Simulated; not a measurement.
# GaTc (P-6m2): relaxation of cell and ions, by script

Wanted for GaTc (P-6m2): a relaxation of cell and ions.

Program: the Python package of the program. Level of theory: DFT LDA, plane waves, PAW. These are calculated values, not measurements.

## Step 1: The system

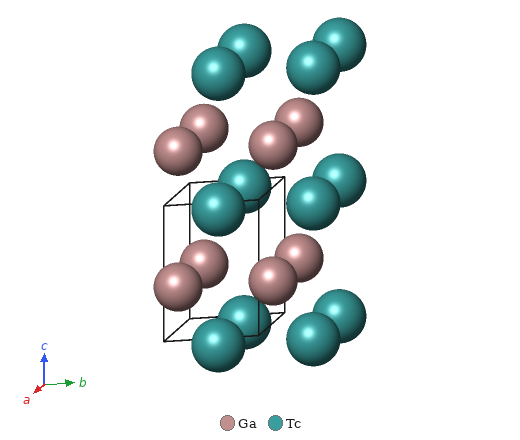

The structure that the script starts from, seen slightly off an axis (gallium pink, technetium teal). 2×2×2 cells are drawn. Atoms on cell faces are repeated.

gatc.xyz, read by the script:

```xyz
2
Lattice="2.85887044 0.0 0.0 -1.42943522 2.47585443 0.0 0.0 0.0 4.07629366" Properties=species:S:1:pos:R:3 pbc="T T T"
Ga    1.42943524    0.82528480    2.03814683
Tc   -0.00000001    1.65056963    0.00000000
```

## Step 2: The script

gatc_vcrelax.py

```python
"""Relax cell and ions of GaTc."""

from dataclasses import dataclass

import dft as az
from ase import Atoms
from ase.neighborlist import neighbor_list
import matplotlib.pyplot as plt
import numpy as np


@dataclass(frozen=True)
class Options:
    scf_tol: float = 1e-06
    n_empty: int = 6
    cutoff: int = 630
    smearing: str = "fermi_dirac"
    sigma: float = 0.01
    k_spacing: float = 0.52
    functional: str = "LDA"


cfg = Options()

def edges_and_angles(cell):
    cell = np.asarray(cell)
    a, b, c = np.linalg.norm(cell, axis=1)
    cosines = cell[1] @ cell[2] / (b * c), cell[0] @ cell[2] / (a * c), cell[0] @ cell[1] / (a * b)
    return (a, b, c, *np.degrees(np.arccos(cosines)))

structure = az.Crystal.from_extxyz("gatc.xyz")

# a pressure is positive in compression
model = (
    structure.calculation()
    .scf(tolerance=cfg.scf_tol, extra_bands=cfg.n_empty)
    .basis(cfg.cutoff, density_ratio=8)
    .occupations(cfg.smearing, width=cfg.sigma)
    .kpoints(spacing=cfg.k_spacing)
    .functional(cfg.functional)
    .relax(pressure=10, stress_tolerance=0.05)
)
steps = []


def collect(event):
    if event["event"] == "relax_step":
        steps.append(event["data"])


res = model.session().plan().execute(on_event=collect)
summary = res.report
for s in steps:
    flag = "" if s["accepted"] else "  (rejected)"
    print("step %2d  E = %.5f eV  largest force component = %.4f eV/A%s" % (s["step"], s["lagrangian_ev"], s["allowed_force_max_ev_ang"], flag))

first, last = steps[0], steps[-1]
symbols = [site.symbol for site in res.lattice.sites]
print(f"energy gained {first['lagrangian_ev'] - last['lagrangian_ev']:.4f} eV in {len(steps) - 1} steps")
for label, vectors in (("before", first["cell_ang"]), ("after", res.lattice.cell_ang)):
    print(label, "a b c (A) {:.4f} {:.4f} {:.4f}  angles {:.2f} {:.2f} {:.2f}".format(*edges_and_angles(vectors)), f" V = {abs(np.linalg.det(vectors)):.3f} A^3")
print("final stress xx yy zz (GPa, compression positive):", np.round(np.diag(summary["stress_gpa"]), 3) + 0.0)

final = Atoms(symbols, positions=last["positions_ang"], cell=res.lattice.cell_ang, pbc=True)
i, j, d = neighbor_list("ijd", final, 4.5)
print("neighbours within 1.15 times the shortest distance of each atom (A)")
for atom in range(len(final)):
    near = [m for m in np.argsort(d) if i[m] == atom]
    shell = [m for m in near if d[m] < 1.15 * d[near[0]]]
    print(f"{symbols[atom]}{atom} ({len(shell)}):", ", ".join(f"{symbols[j[m]]} {d[m]:.3f}" for m in shell))

fig, (top, bottom) = plt.subplots(2, 1, sharex=True, figsize=(4.5, 4))
top.plot([s["lagrangian_ev"] - last["lagrangian_ev"] for s in steps], "o-")
top.set_ylabel("E - E(final) (eV)")
bottom.semilogy([max(s["allowed_force_max_ev_ang"], 1e-6) for s in steps], "s-")
bottom.set(xlabel="step", ylabel="largest force (eV/A)")
fig.tight_layout()
fig.savefig("relax.png", dpi=100)

print("relaxed fractional positions")
for site in res.lattice.sites:
    print(f"  {site.symbol:2s}", " ".join(f"{v % 1:8.5f}" for v in np.round(site.position_frac, 5)))

change = np.array(last["positions_ang"]) @ np.linalg.inv(last["cell_ang"]) - np.array(first["positions_ang"]) @ np.linalg.inv(first["cell_ang"])
moved = np.linalg.norm(change @ np.array(last["cell_ang"]), axis=1)
print("displacement within the cell, strain taken out (A):", " ".join(f"{s}:{d:.3f}" for s, d in zip(symbols, moved)))

print(f"free energy      {summary['free_energy_ev']:.5f} eV")
print(f"per atom         {summary['free_energy_ev'] / len(res.lattice.sites):.5f} eV")
print(f"SCF iterations   {summary['n_iterations']}  (converged: {summary['converged']})")

used = summary["setup"]
print("cutoffs (eV):", used["ecut_ev"], used["ecutrho_ev"], " FFT grid:", used["fft_dense"])
print("cell volume {:.3f} A^3, {} symmetry operations".format(used["cell_volume_ang3"], used["n_sym_ops"]))

print(len(summary["kpoints_frac"]), "irreducible k-points (fractions, weight)")
for k, weight in list(zip(summary["kpoints_frac"], summary["kweights"]))[:12]:
    print("  {:8.4f} {:8.4f} {:8.4f}".format(*k), f"{weight:10.6f}")
```

## Step 3: What the engine is handed

The engine receives this input:

```yaml
crystal:
  lattice:
    - [2.85887044, 0.0, 0.0]
    - [-1.42943522, 2.47585443, 0.0]
    - [0.0, 0.0, 4.07629366]
  atoms:
    - { symbol: Ga, position: [0.6666666716429318, 0.3333333292943237, 0.5] }
    - { symbol: Tc, position: [0.3333333318549532, 0.6666666707056763, 0.0] }
basis:
  ecutwfc: 630.0
  ecutrho_ratio: 8
kpoints:
  mp_grid:
    kspacing: 0.52
hamiltonian:
  xc: lda
scf:
  n_extra_bands: 6
  convergence:
    dr2_threshold: 1.0e-06
  occupations:
    method: fermi_dirac
    width: 0.01
relax:
  cell:
    p_target: 10.0
    stress_tol: 0.05
```

## Step 4: The run

Run with:

```console
$ python gatc_vcrelax.py
```

What it wrote:

```text
DeckWarning: scf.convergence.dr2_threshold = 1e-6 eV is looser than this run's default, which is 1e-7 eV or tighter. The error in the forces grows as the threshold's square root, so leave the key out unless less accurate forces are enough
DeckWarning: relax.cell: scf.convergence.dr2_threshold = 1e-6 eV is looser than the 2e-10 eV advised for a relaxation that steers and ends on the stress (1e-10 eV for each atom of the cell: 2). What an SCF threshold leaves in a stress goes as its square root, and in the free energy as the threshold itself, and one threshold admits the most on a small cell: of the crystals measured, under no hybrid functional and no lock of the moments, on runs that ended without the residual-converged pass, on stresses that held no estimate of that error, the worst erred by over 100 MPa in a component at 1e-7 eV an atom and by under 5 at 1e-10. Set scf.convergence.dr2_threshold to 2e-10 eV or tighter. The [...]
step  1  E = -8988.41239 eV  largest force component = 0.0000 eV/A
step  2  E = -8988.31722 eV  largest force component = 0.0000 eV/A
step  3  E = -8988.43907 eV  largest force component = 0.0000 eV/A
step  4  E = -8988.44047 eV  largest force component = 0.0000 eV/A
step  5  E = -8988.44045 eV  largest force component = 0.0000 eV/A
step  6  E = -8988.44055 eV  largest force component = 0.0000 eV/A
step  7  E = -8988.44036 eV  largest force component = 0.0000 eV/A
energy gained 0.0280 eV in 6 steps
before a b c (A) 2.8589 2.8589 4.0763  angles 90.00 90.00 120.00  V = 28.853 A^3
after a b c (A) 2.8407 2.8407 3.8386  angles 90.00 90.00 120.00  V = 26.826 A^3
final stress xx yy zz (GPa, compression positive): [10.003 10.003  9.98 ]
neighbours within 1.15 times the shortest distance of each atom (A)
Ga0 (12): Tc 2.525, Tc 2.525, Tc 2.525, Tc 2.525, Tc 2.525, Tc 2.525, Ga 2.841, Ga 2.841, Ga 2.841, Ga 2.841, Ga 2.841, Ga 2.841
Tc1 (12): Ga 2.525, Ga 2.525, Ga 2.525, Ga 2.525, Ga 2.525, Ga 2.525, Tc 2.841, Tc 2.841, Tc 2.841, Tc 2.841, Tc 2.841, Tc 2.841
relaxed fractional positions
  Ga  0.66667  0.33333  0.50000
  Tc  0.33333  0.66667  0.00000
displacement within the cell, strain taken out (A): Ga:0.000 Tc:0.000
free energy      -8988.44036 eV
per atom         -4494.22018 eV
SCF iterations   6  (converged: True)
cutoffs (eV): 630.0 5040.0  FFT grid: [36, 36, 45]
cell volume 26.826 A^3, 12 symmetry operations
10 irreducible k-points (fractions, weight)
    0.0000   0.0000   0.0000   0.013333
    0.0000   0.0000   0.3333   0.026667
    0.0000   0.2000   0.0000   0.080000
    0.0000   0.2000   0.3333   0.160000
    0.0000   0.4000   0.0000   0.080000
    0.0000   0.4000   0.3333   0.160000
    0.2000   0.2000   0.0000   0.080000
    0.2000   0.2000   0.3333   0.160000
    0.2000   0.4000   0.0000   0.080000
    0.2000   0.4000   0.3333   0.160000
```

(Warnings from the package without file and line, shortened.)

It took 11 s on 1 thread of Arm Neoverse V1, shared host; peak memory 0.45 GiB.

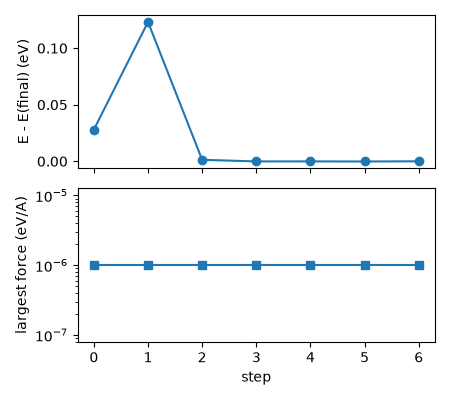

The script's own figure, relax.png.

## Step 5: Size and end state of the run

The report of the run holds:

| item | value |
| --- | --- |
| SCF cycles in all | 42 |
| k-points solved | 10 |
| plane waves | 945 |
| bands | 20 |
| valence electrons | 28 |
| free energy (eV) | -8988.44036 |
| Fermi level (eV) | 18.986 |
| lowest empty less highest filled level on the mesh, by band count (eV) | -0.028 |
| pressure (GPa; positive when compressed) | 9.99 |

## Step 6: How the relaxation went

The steps of the relaxation:

```
step  E - E(step 1) (eV/cell)  largest force component (eV/Å)  pressure (GPa)  volume (Å³)
   1                   0.0000                          0.0000           -7.55        28.85
   2                   0.0952                          0.0000           22.04        25.69
   3                  -0.0267                          0.0000            8.97        26.89
   4                  -0.0281                          0.0000            9.66        26.84
   5                  -0.0281                          0.0000           10.05        26.83
   6                  -0.0282                          0.0000            9.99        26.83
   7                  -0.0280                          0.0000            9.99        26.83
```

Step 1 is the start. Step 7 repeats the geometry before it on a plane-wave basis chosen anew for that cell, so its energy need not be comparable with the rows above.

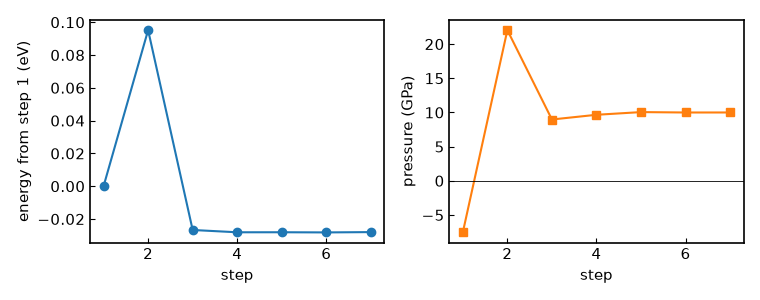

Energy and pressure along the relaxation.

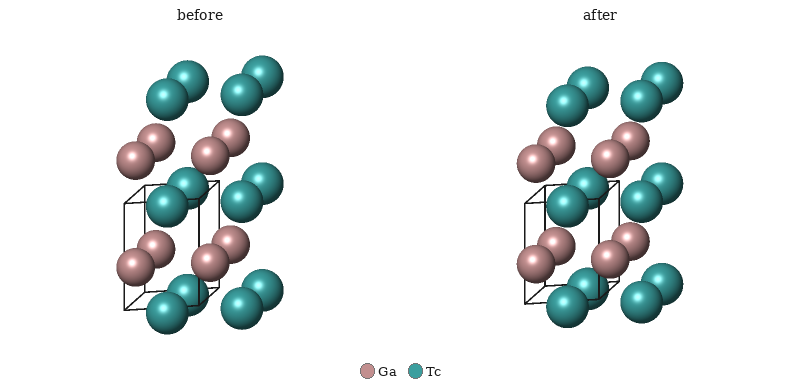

The structure before (left) and after (right) the relaxation, drawn at the same scale.

«Before» is this run's own start.

|  | before | after | change |
| --- | --- | --- | --- |
| a (Å) | 2.859 | 2.841 | -0.6 % |
| b (Å) | 2.859 | 2.841 | -0.6 % |
| c (Å) | 4.076 | 3.839 | -5.8 % |
| volume (Å³/atom) | 14.43 | 13.41 | -7.0 % |
| shortest distance (Å) | 2.623 | 2.525 | -3.7 % |
| space group (0.01 Å) | P-6m2 | P-6m2 | same |

Forces and stress were held to the start's 12 operations: a distortion of lower symmetry was not tested.

Under a set pressure the enthalpy E + pV is minimised, so E itself may rise.

## Step 7: Outcome

| quantity | value |
| --- | --- |
| free energy | -8988.4404 eV (-4494.2202 eV/atom) |
| moves of the relaxation | 5 |
| last largest force component | 0.0000 eV/Å |
| relaxed conventional cell | a = 2.841 Å, b = 2.841 Å, c = 3.839 Å, α = 90.00°, β = 90.00°, γ = 120.00° |
| space group at the end | P-6m2 |

In words: The volume shrank by 7.0 % over 5 moves under the 10 GPa asked, and the space group stayed P-6m2. Forces vanish by symmetry, so the ions can't move, and the end may be a saddle. Part of the cell is held or a pressure is applied, so the end point needn't be the zero-pressure lattice. At a fixed pressure a relaxation lowers the enthalpy F + PV, while F alone can rise. For a metal this mesh is coarse. Energies along a relaxation are free energies. Rows at an unchanged volume are solved on a plane-wave basis chosen afresh for that cell, so the energy jumps there and such rows are no steps of the walk. Symmetry holds the cell in this phase, whether or not it is the stable one at this pressure. This cell is a computed structure, which may not be the phase found in nature.
